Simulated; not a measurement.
# Formation energy of H_Cl in Li₂CdCl₄

H on a Cl site (H_Cl) in Li₂CdCl₄ (Imma), in a supercell of 56 atoms, by PBEsol. Formation energies are given with chemical potentials of the pure elements. For Cl that is the Cl-rich limit. Other conditions shift all charge states alike, by an amount that depends on the compounds of H too. The solid line is the lowest formation energy, dotted lines continue each charge state, and the slope is the charge.

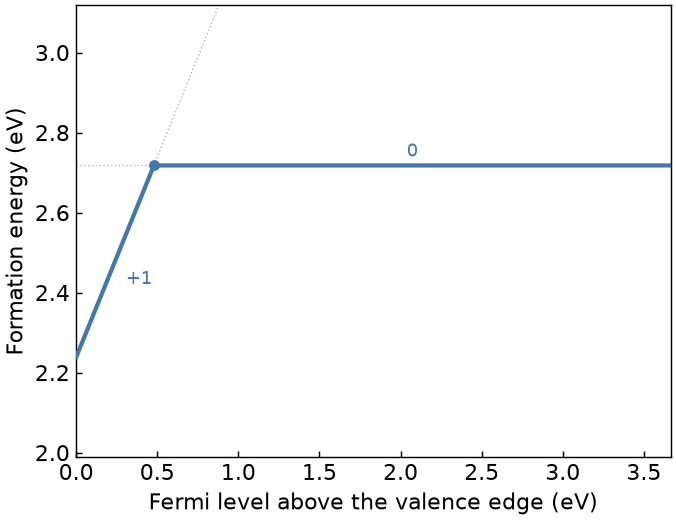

As the Fermi level rises through the gap, the lowest state goes +1 → 0. The transition level is ε(+1/0) = 0.48 eV above the valence edge.

Charge states from +1 to −1 were run. In charge state −1 carriers would sit in a band of the host, so it is left out. The corrections for finite cell size reach 0.08 eV. The gap of 3.66 eV is that of PBEsol, which is as a rule too small; with a hybrid functional levels can move by an eV or more too. The chemical potential of H is that of the pure element; where a compound with the host's elements holds it more firmly, the true limit is lower, which raises all these energies alike and leaves the levels alone. The host's structure is taken as given; whether Li₂CdCl₄ has it at room conditions isn't tested.

Values given without a source come from calculations.

Wall times in the study that this comes from, which may hold more runs than are used here, all on 4 threads of Arm Neoverse V1, shared host:

| run | level | formula | atoms | charge | k-mesh | cutoff | runs | wall time |
| --- | --- | --- | --- | --- | --- | --- | --- | --- |
| relaxation of atoms | PBEsol, spin-polarised | Li16Cd8HCl31 | 56 | -1 | 1×1×1 | 420 eV | 1 | 3.9 min |
| relaxation of atoms | PBEsol | Li16Cd8HCl31 | 56 | 0 | 1×1×1 | 420 eV | 1 | 90 s |
| relaxation of atoms | PBEsol, spin-polarised | Li16Cd8HCl31 | 56 | +1 | 1×1×1 | 420 eV | 1 | 4.3 min |
| relaxation of atoms | PBEsol | Li2CdCl4 | 56 | 0 | 1×1×1 | 420 eV | 1 | 23 s |
| SCF and bands | PBEsol | Li2CdCl4 | 14 | 0 | 5×5×5 | 420 eV | 2 | 23 to 24 s each |
| SCF and fields at the nuclei, from a saved state | PBEsol, spin-polarised | Li16Cd8HCl31 | 56 | -1 | 2×2×2 | 420 eV | 1 | 3.9 min |
| SCF, from a saved state | PBEsol | Li16Cd8HCl31 | 56 | 0 | 2×2×2 | 420 eV | 3 | 94 s to 1.7 min each |
| SCF and fields at the nuclei, from a saved state | PBEsol, spin-polarised | Li16Cd8HCl31 | 56 | +1 | 2×2×2 | 420 eV | 1 | 3.6 min |
| SCF | PBEsol | Li2CdCl4 | 56 | 0 | 2×2×2 | 420 eV | 1 | 73 s |
| place-levels (post-processing) | PBEsol | Li16Cd8HCl31 | 56 | 0 | – | – | 1 | 0.36 s |

Each time is that of one step. Some steps read the files of earlier runs, which need not all be listed here.
